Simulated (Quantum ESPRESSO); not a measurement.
# Collinear magnetic orders of LaCo2P2 with Quantum ESPRESSO

Wanted: the moments of LaCo2P2 and the energy of each order that was tried.

Main program and level: Quantum ESPRESSO 7.5; PBE; plane waves with GBRV 1.5 PBE potentials, no spin-orbit coupling.

Experimental background.

For LaCo2P2, tetragonal ThCr2Si2-type (polycrystalline, earlier study), “Co-existence of short- and long-range magnetic order in LaCo2P2” (2021, arxiv:2107.02560) quotes earlier work: moment (ordered moment per Co, perpendicular to [001]) 0.44 ± 0.03 μB [Literature value from an earlier neutron study; in-plane direction not resolved by powder …].

## Step 1: Set-up

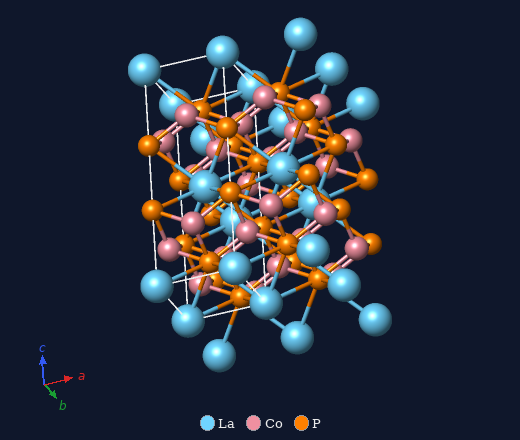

Start, viewed from a free direction; lanthanum blue, cobalt pink, phosphorus orange. 2×2×1 cells are drawn. This picture shows the conventional cell, with its axes. Some periodic images of atoms are drawn too.

The cell comes from Materials Project 2023-11-01, a database of computed structures, and need not be the stable phase.

## Step 2: Start 1: ferro ++

The signs are those of the starting moments on the seeded atoms, the atoms that are given a moment.

pw.in

```
&CONTROL
  calculation = 'scf'
  prefix = 'pwscf'
  outdir = './tmp'
  pseudo_dir = './pseudo'
  disk_io = 'nowf'
/
&SYSTEM
  ibrav = 0
  celldm(1) = 8
  nat = 5
  ntyp = 3
  ecutwfc = 40
  ecutrho = 280
  nbnd = 39
  occupations = 'smearing'
  smearing = 'fd'
  degauss = 0.00734986
  nspin = 2
  starting_magnetization(1) = 0
  starting_magnetization(2) = 0.1176
  starting_magnetization(3) = 0
/
&ELECTRONS
  conv_thr = 1d-08
  electron_maxstep = 150
  mixing_beta = 0.3
/
ATOMIC_SPECIES
La    138.9055 la_pbe_v1.uspp.F.UPF
Co     58.9332 co_pbe_v1.2.uspp.F.UPF
P      30.9738 p_pbe_v1.5.uspp.F.UPF
CELL_PARAMETERS alat
  -0.4488546757941    0.4488546757941    1.3008520395518
   0.4488546757941   -0.4488546757941    1.3008520395518
   0.4488546757941    0.4488546757941   -1.3008520395518
ATOMIC_POSITIONS crystal
La      0.0000000000    0.0000000000    0.0000000000
Co      0.7500000000    0.2500000000    0.5000000000
Co      0.2500000000    0.7500000000    0.5000000000
P       0.3503490900    0.3503490900    0.0000000000
P       0.6496509100    0.6496509100    0.0000000000
K_POINTS automatic
10 10 10 0 0 0
```

On the command line:

```sh
$ OMP_NUM_THREADS=1 mpirun -n 4 pw.x -nk 4 -in pw.in > pw.out
```

The program printed:

```text
Program PWSCF v.7.5 starts

     Message from routine setup:
     using ibrav=0 with symmetry is DISCOURAGED, use correct ibrav instead

     K-points division:     npool     =       4
     Subspace diagonalization in iterative solution of the eigenvalue problem:

     G-vector sticks info
     --------------------
     sticks:   dense  smooth     PW     G-vecs:    dense   smooth      PW
     Sum        2353    1353    485                42319    18365    4009

     Using Slab Decomposition

     bravais-lattice index     =            0
     lattice parameter (alat)  =       8.0000  a.u.
     unit-cell volume          =     536.7467 (a.u.)^3
     number of atoms/cell      =            5
     number of atomic types    =            3
     number of electrons       =        55.00
     number of Kohn-Sham states=           39
     kinetic-energy cutoff     =      40.0000  Ry
     charge density cutoff     =     280.0000  Ry
     scf convergence threshold =      1.0E-08
     mixing beta               =       0.3000
     number of iterations used =            8  plain     mixing
     Exchange-correlation=  SLA  PW   PBX  PBC
                           (   1   4   3   4   0   0   0)

     celldm(1)=   8.000000  celldm(2)=   0.000000  celldm(3)=   0.000000
     celldm(4)=   0.000000  celldm(5)=   0.000000  celldm(6)=   0.000000

     crystal axes: (cart. coord. in units of alat)
               a(1) = (  -0.448855   0.448855   1.300852 )
               a(2) = (   0.448855  -0.448855   1.300852 )
               a(3) = (   0.448855   0.448855  -1.300852 )

     reciprocal axes: (cart. coord. in units 2 pi/alat)
               b(1) = ( -0.000000  1.113946  0.384363 )
               b(2) = (  1.113946 -0.000000  0.384363 )
               b(3) = (  1.113946  1.113946  0.000000 )

     PseudoPot. # 1 for La read from file:
     la_pbe_v1.uspp.F.UPF
     Pseudo is Ultrasoft + core correction, Zval = 11.0
     Generated by new atomic code, or converted to UPF format
     Using radial grid of  995 points,  8 beta functions with:
                l(1) =   0
                l(2) =   0
                l(3) =   1
                l(4) =   1
                l(5) =   2
                l(6) =   2
                l(7) =   3
                l(8) =   3
     Q(r) pseudized with  8 coefficients,  rinner =    1.700   1.700   1.700
                                                       1.700   1.700   1.700
                                                       1.700

     PseudoPot. # 2 for Co read from file:
     co_pbe_v1.2.uspp.F.UPF
     Pseudo is Ultrasoft + core correction, Zval = 17.0
     Generated by new atomic code, or converted to UPF format
     Using radial grid of  863 points,  6 beta functions with:
                l(1) =   0
                l(2) =   0
                l(3) =   1
                l(4) =   1
                l(5) =   2
                l(6) =   2
     Q(r) pseudized with  8 coefficients,  rinner =    1.200   1.200   1.200
                                                       1.200   1.200

     PseudoPot. # 3 for P  read from file:
     p_pbe_v1.5.uspp.F.UPF
     Pseudo is Ultrasoft + core correction, Zval =  5.0
     Generated by new atomic code, or converted to UPF format
     Using radial grid of  903 points,  6 beta functions with:
                l(1) =   0
                l(2) =   0
                l(3) =   1
                l(4) =   1
                l(5) =   2
                l(6) =   2
     Q(r) pseudized with  8 coefficients,  rinner =    1.300   1.300   1.300
                                                       1.300   1.300

     atomic species   valence    mass     pseudopotential
     La               11.00   138.90550     La( 1.00)
     Co               17.00    58.93320     Co( 1.00)
     P                 5.00    30.97380     P ( 1.00)

     Starting magnetic structure
     atomic species   magnetization
     La              0.000
     Co              0.118
     P               0.000

     16 Sym. Ops., with inversion, found

   Cartesian axes

     site n.     atom                  positions (alat units)
         1        La     tau(   1) = (   0.0000000   0.0000000   0.0000000  )
         2        Co     tau(   2) = (   0.0000000   0.4488547   0.6504260  )
         3        Co     tau(   3) = (   0.4488547   0.0000000   0.6504260  )
         4        P      tau(   4) = (  -0.0000000   0.0000000   0.9115047  )
         5        P      tau(   5) = (  -0.0000000  -0.0000000   1.6901994  )

     number of k points=   102  Fermi-Dirac smearing, width (Ry)=  0.0073

     Number of k-points >= 100: set verbosity='high' to print them.

     Dense  grid:    42319 G-vectors     FFT dimensions: (  64,  64,  64)

     Smooth grid:    18365 G-vectors     FFT dimensions: (  48,  48,  48)

     Check: negative core charge=   -0.000019
     Generating pointlists ...
     new r_m :   0.3072 (alat units)  2.4574 (a.u.) for type    1
     new r_m :   0.2142 (alat units)  1.7136 (a.u.) for type    2
     new r_m :   0.2142 (alat units)  1.7136 (a.u.) for type    3

     Initial potential from superposition of free atoms

     starting charge      52.9676, renormalised to      55.0000

     negative rho (up, down):  3.651E-02 3.652E-02
     Starting wfcs are   54 randomized atomic wfcs

     Self-consistent Calculation

     iteration #  1     ecut=    40.00 Ry     beta= 0.30
     Davidson diagonalization with overlap
     ethr =  1.00E-02,  avg # of iterations =  3.2

     negative rho (up, down):  1.288E-02 1.045E-02

     total energy              =    -718.67496468 Ry
     estimated scf accuracy    <      30.73374693 Ry

     total magnetization       =     1.94 Bohr mag/cell
     absolute magnetization    =     2.55 Bohr mag/cell

     iteration #  2     ecut=    40.00 Ry     beta= 0.30
     Davidson diagonalization with overlap
     ethr =  1.00E-02,  avg # of iterations =  4.5

     negative rho (up, down):  1.482E-02 1.261E-02

     total energy              =    -730.15598962 Ry
     estimated scf accuracy    <      41.18668828 Ry

     total magnetization       =     0.10 Bohr mag/cell
     absolute magnetization    =     0.20 Bohr mag/cell

     iteration #  3     ecut=    40.00 Ry     beta= 0.30
     Davidson diagonalization with overlap
     ethr =  1.00E-02,  avg # of iterations =  2.0

     negative rho (up, down):  1.770E-02 1.566E-02

     total energy              =    -730.10506457 Ry
     estimated scf accuracy    <       8.80326287 Ry

     total magnetization       =     0.45 Bohr mag/cell
     absolute magnetization    =     0.55 Bohr mag/cell

     [... further iterations left out ...]

     iteration # 16     ecut=    40.00 Ry     beta= 0.30
     Davidson diagonalization with overlap
     ethr =  2.39E-08,  avg # of iterations =  1.7

     negative rho (up, down):  2.308E-02 2.340E-02

     total energy              =    -730.94667016 Ry
     estimated scf accuracy    <       0.00000051 Ry

     total magnetization       =     1.03 Bohr mag/cell
     absolute magnetization    =     1.14 Bohr mag/cell

     iteration # 17     ecut=    40.00 Ry     beta= 0.30
     Davidson diagonalization with overlap
     ethr =  9.20E-10,  avg # of iterations =  4.7

     negative rho (up, down):  2.308E-02 2.341E-02

     total energy              =    -730.94667047 Ry
     estimated scf accuracy    <       0.00000061 Ry

     total magnetization       =     1.03 Bohr mag/cell
     absolute magnetization    =     1.14 Bohr mag/cell

     iteration # 18     ecut=    40.00 Ry     beta= 0.30
     Davidson diagonalization with overlap
     ethr =  9.20E-10,  avg # of iterations =  2.8

     negative rho (up, down):  2.308E-02 2.341E-02

     total energy              =    -730.94667068 Ry
     estimated scf accuracy    <       0.00000001 Ry

     total magnetization       =     1.03 Bohr mag/cell
     absolute magnetization    =     1.14 Bohr mag/cell

     iteration # 19     ecut=    40.00 Ry     beta= 0.30
     Davidson diagonalization with overlap
     ethr =  1.99E-11,  avg # of iterations =  5.6

     negative rho (up, down):  2.309E-02 2.341E-02

     Magnetic moment per site  (integrated on atomic sphere of radius R)
     atom   1 (R=0.307)  charge=  8.3873  magn=  0.0129
     atom   2 (R=0.214)  charge= 15.0458  magn=  0.4941
     atom   3 (R=0.214)  charge= 15.0458  magn=  0.4941
     atom   4 (R=0.214)  charge=  2.4876  magn=  0.0052
     atom   5 (R=0.214)  charge=  2.4876  magn=  0.0052

     End of self-consistent calculation

     Number of k-points >= 100: set verbosity='high' to print the bands.

     the Fermi energy is    14.4241 ev

!    total energy              =    -730.94667070 Ry
     estimated scf accuracy    <          3.6E-09 Ry
     smearing contrib. (-TS)   =      -0.00890493 Ry
     internal energy E=F+TS    =    -730.93776577 Ry

     The total energy is F=E-TS. E is the sum of the following terms:
     one-electron contribution =    -530.17747297 Ry
     hartree contribution      =     295.43220625 Ry
     xc contribution           =    -126.91039948 Ry
     ewald contribution        =    -369.28209956 Ry

     total magnetization       =     1.03 Bohr mag/cell
     absolute magnetization    =     1.14 Bohr mag/cell

     convergence has been achieved in  19 iterations

=------------------------------------------------------------------------------=
   JOB DONE.
=------------------------------------------------------------------------------=
```

It took 5.8 min on 4 MPI ranks of Arm Neoverse V1, shared host; peak memory 1.1 GiB.

Spin moment in the atom's sphere by atom:

```tsv
atom	spin moment in the atom's sphere (μB)
La1	0.013
Co2	0.494
Co3	0.494
P4	0.005
P5	0.005
```

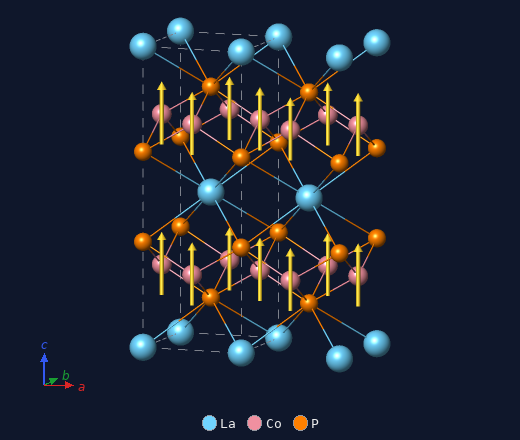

Spin moment in the atom's sphere as arrows, the longest 0.494 μB. Up and down stand for the sign. Arrows give size and sign along the axis of quantisation, drawn up and down the page. 2×1×1 conventional cells are drawn. Some periodic images of atoms are drawn too.

Read from the output:

```yaml
smearing_term_ts: 0.1212 eV
magnetization: 1.025 μB
absolute_magnetization: 1.139 μB
final_state: ferromagnetic
```

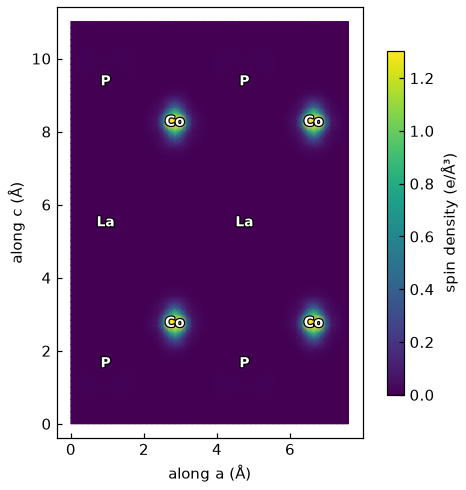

Spin density in the ac plane of the conventional cell at fractional y = 0.000, with atoms of La and Co and P within 0.2 Å of it. The map starts off the cell's origin, so that atoms lie inside it.

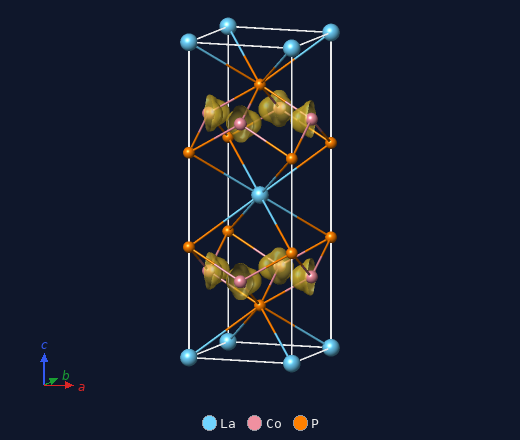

Surface of spin density = 0.11 e/Å³, which holds about 70 % of the integral of its size.

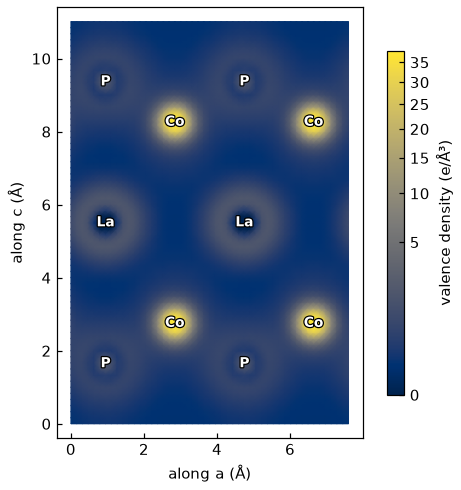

Valence density in the ac plane of the conventional cell at fractional y = 0.000, with atoms of La and Co and P within 0.2 Å of it. It is the smooth field of the valence electrons, not physical close to the nuclei. The map starts off the cell's origin, so that atoms lie inside it. The colour scale is stretched toward low values.

## Step 3: Start 2: antiferro +−

Changes to pw.in since step 2:

```diff
@@ -11,6 +11,6 @@
   nat = 5
-  ntyp = 3
+  ntyp = 4
   ecutwfc = 40
   ecutrho = 280
-  nbnd = 39
+  nbnd = 37
   occupations = 'smearing'
@@ -21,3 +21,4 @@
   starting_magnetization(2) = 0.1176
-  starting_magnetization(3) = 0
+  starting_magnetization(3) = -0.1176
+  starting_magnetization(4) = 0
 /
@@ -30,3 +31,4 @@
 La    138.9055 la_pbe_v1.uspp.F.UPF
-Co     58.9332 co_pbe_v1.2.uspp.F.UPF
+Co1    58.9332 co_pbe_v1.2.uspp.F.UPF
+Co2    58.9332 co_pbe_v1.2.uspp.F.UPF
 P      30.9738 p_pbe_v1.5.uspp.F.UPF
@@ -38,4 +40,4 @@
 La      0.0000000000    0.0000000000    0.0000000000
-Co      0.7500000000    0.2500000000    0.5000000000
-Co      0.2500000000    0.7500000000    0.5000000000
+Co1     0.7500000000    0.2500000000    0.5000000000
+Co2     0.2500000000    0.7500000000    0.5000000000
 P       0.3503490900    0.3503490900    0.0000000000
```

The program printed:

```text
[banner, memory and clock lines left out]
Program PWSCF v.7.5 starts

     Message from routine setup:
     using ibrav=0 with symmetry is DISCOURAGED, use correct ibrav instead

     bravais-lattice index     =            0
     lattice parameter (alat)  =       8.0000  a.u.
     unit-cell volume          =     536.7467 (a.u.)^3
     number of atoms/cell      =            5
     number of atomic types    =            4
     number of electrons       =        55.00
     number of Kohn-Sham states=           37
     kinetic-energy cutoff     =      40.0000  Ry
     charge density cutoff     =     280.0000  Ry
     scf convergence threshold =      1.0E-08
     mixing beta               =       0.3000
     number of iterations used =            8  plain     mixing
     Exchange-correlation=  SLA  PW   PBX  PBC
                           (   1   4   3   4   0   0   0)

     celldm(1)=   8.000000  celldm(2)=   0.000000  celldm(3)=   0.000000
     celldm(4)=   0.000000  celldm(5)=   0.000000  celldm(6)=   0.000000

     crystal axes: (cart. coord. in units of alat)
               a(1) = (  -0.448855   0.448855   1.300852 )
               a(2) = (   0.448855  -0.448855   1.300852 )
               a(3) = (   0.448855   0.448855  -1.300852 )

     reciprocal axes: (cart. coord. in units 2 pi/alat)
               b(1) = ( -0.000000  1.113946  0.384363 )
               b(2) = (  1.113946 -0.000000  0.384363 )
               b(3) = (  1.113946  1.113946  0.000000 )

     PseudoPot. # 1 for La read from file:
     la_pbe_v1.uspp.F.UPF
     Pseudo is Ultrasoft + core correction, Zval = 11.0

     PseudoPot. # 2 for Co read from file:
     co_pbe_v1.2.uspp.F.UPF
     Pseudo is Ultrasoft + core correction, Zval = 17.0

     PseudoPot. # 3 for Co read from file:
     co_pbe_v1.2.uspp.F.UPF
     Pseudo is Ultrasoft + core correction, Zval = 17.0

     PseudoPot. # 4 for P  read from file:
     p_pbe_v1.5.uspp.F.UPF
     Pseudo is Ultrasoft + core correction, Zval =  5.0

     atomic species   valence    mass     pseudopotential
     La               11.00   138.90550     La( 1.00)
     Co1              17.00    58.93320     Co( 1.00)
     Co2              17.00    58.93320     Co( 1.00)
     P                 5.00    30.97380     P ( 1.00)

     Starting magnetic structure
     atomic species   magnetization
     La              0.000
     Co1             0.118
     Co2            -0.118
     P               0.000

      8 Sym. Ops. (no inversion) found

   Cartesian axes

     site n.     atom                  positions (alat units)
         1        La     tau(   1) = (   0.0000000   0.0000000   0.0000000  )
         2        Co1    tau(   2) = (   0.0000000   0.4488547   0.6504260  )
         3        Co2    tau(   3) = (   0.4488547   0.0000000   0.6504260  )
         4        P      tau(   4) = (  -0.0000000   0.0000000   0.9115047  )
         5        P      tau(   5) = (  -0.0000000  -0.0000000   1.6901994  )

     number of k points=   102  Fermi-Dirac smearing, width (Ry)=  0.0073

     Number of k-points >= 100: set verbosity='high' to print them.

     Dense  grid:    42319 G-vectors     FFT dimensions: (  64,  64,  64)

     Smooth grid:    18365 G-vectors     FFT dimensions: (  48,  48,  48)

     Check: negative core charge=   -0.000019
     Generating pointlists ...
     new r_m :   0.3072 (alat units)  2.4574 (a.u.) for type    1
     new r_m :   0.2142 (alat units)  1.7136 (a.u.) for type    2
     new r_m :   0.2142 (alat units)  1.7136 (a.u.) for type    3
     new r_m :   0.2142 (alat units)  1.7136 (a.u.) for type    4

     Initial potential from superposition of free atoms

     starting charge      52.9676, renormalised to      55.0000

     negative rho (up, down):  3.651E-02 3.651E-02
     Starting wfcs are   54 randomized atomic wfcs

     Self-consistent Calculation

     iteration #  1     ecut=    40.00 Ry     beta= 0.30
     Davidson diagonalization with overlap
     ethr =  1.00E-02,  avg # of iterations =  3.4

     negative rho (up, down):  9.051E-03 9.078E-03

     total energy              =    -717.78162948 Ry
     estimated scf accuracy    <      32.47598232 Ry

     total magnetization       =    -0.00 Bohr mag/cell
     absolute magnetization    =     2.62 Bohr mag/cell

     iteration #  2     ecut=    40.00 Ry     beta= 0.30
     Davidson diagonalization with overlap
     ethr =  1.00E-02,  avg # of iterations =  4.7

     negative rho (up, down):  1.125E-02 1.127E-02

     total energy              =    -730.29247261 Ry
     estimated scf accuracy    <      43.00014116 Ry

     total magnetization       =    -0.00 Bohr mag/cell
     absolute magnetization    =     0.20 Bohr mag/cell

     [... further iterations left out ...]

     iteration # 32     ecut=    40.00 Ry     beta= 0.30
     Davidson diagonalization with overlap
     ethr =  2.07E-10,  avg # of iterations =  4.1

     negative rho (up, down):  2.315E-02 2.316E-02

     total energy              =    -730.94481921 Ry
     estimated scf accuracy    <       0.00000005 Ry

     total magnetization       =    -0.00 Bohr mag/cell
     absolute magnetization    =     0.00 Bohr mag/cell

     iteration # 33     ecut=    40.00 Ry     beta= 0.30
     Davidson diagonalization with overlap
     ethr =  9.41E-11,  avg # of iterations =  3.3

     negative rho (up, down):  2.315E-02 2.316E-02

     Magnetic moment per site  (integrated on atomic sphere of radius R)
     atom   1 (R=0.307)  charge=  8.3878  magn=  0.0000
     atom   2 (R=0.214)  charge= 15.0481  magn= -0.0001
     atom   3 (R=0.214)  charge= 15.0481  magn=  0.0006
     atom   4 (R=0.214)  charge=  2.4863  magn=  0.0000
     atom   5 (R=0.214)  charge=  2.4863  magn=  0.0000

     End of self-consistent calculation

     Number of k-points >= 100: set verbosity='high' to print the bands.

     the Fermi energy is    14.4543 ev

!    total energy              =    -730.94481924 Ry
     estimated scf accuracy    <          6.4E-09 Ry
     smearing contrib. (-TS)   =      -0.01266219 Ry
     internal energy E=F+TS    =    -730.93215705 Ry

     The total energy is F=E-TS. E is the sum of the following terms:
     one-electron contribution =    -530.20631851 Ry
     hartree contribution      =     295.45326231 Ry
     xc contribution           =    -126.89700129 Ry
     ewald contribution        =    -369.28209956 Ry

     total magnetization       =     0.00 Bohr mag/cell
     absolute magnetization    =     0.00 Bohr mag/cell

     convergence has been achieved in  33 iterations
```

It took 8.6 min on 4 MPI ranks; peak memory 1.2 GiB; 34 min of CPU time.

Spin moment in the atom's sphere by atom:

```tsv
atom	spin moment in the atom's sphere (μB)
La1	0.0000
Co2	-0.0001
Co3	0.0006
P4	0.0000
P5	0.0000
```

This step gave:

- smearing term TS: 0.1723 eV
- magnetization: 0 μB
- absolute magnetization: 0 μB
- final state: non-magnetic

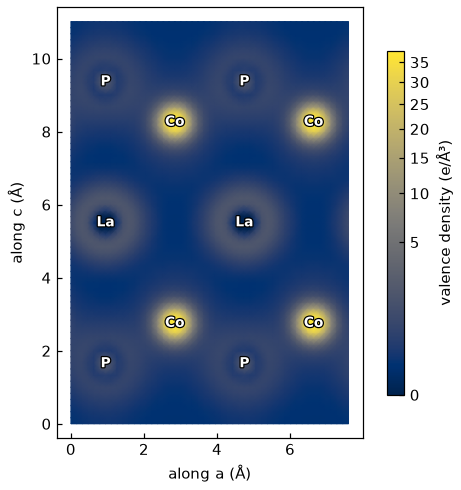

Valence density in the ac plane of the conventional cell at fractional y = 0.000, with atoms of La and Co and P within 0.2 Å of it. It is the smooth field of the valence electrons, not physical close to the nuclei. The map starts off the cell's origin, so that atoms lie inside it. The colour scale is stretched toward low values.

(Part 1 of 2 ends here.)

[Logs and program files are shortened in this print: banners, set-up blocks, solver, clock and traceback lines can be left out without a mark of their own.]

[Logs are printed without paths, hosts, clocks, repeated set-up lines and the standing remarks that a program may print on its own settings, such as how far it seeks lower states.]

[Hosts, paths, dates, database ids (printed as entryN), source tags and the programs' standing remarks are cut or masked in the printed files.]

[Where a cell is said to come from a database of computed structures, the database is the Materials Project.]
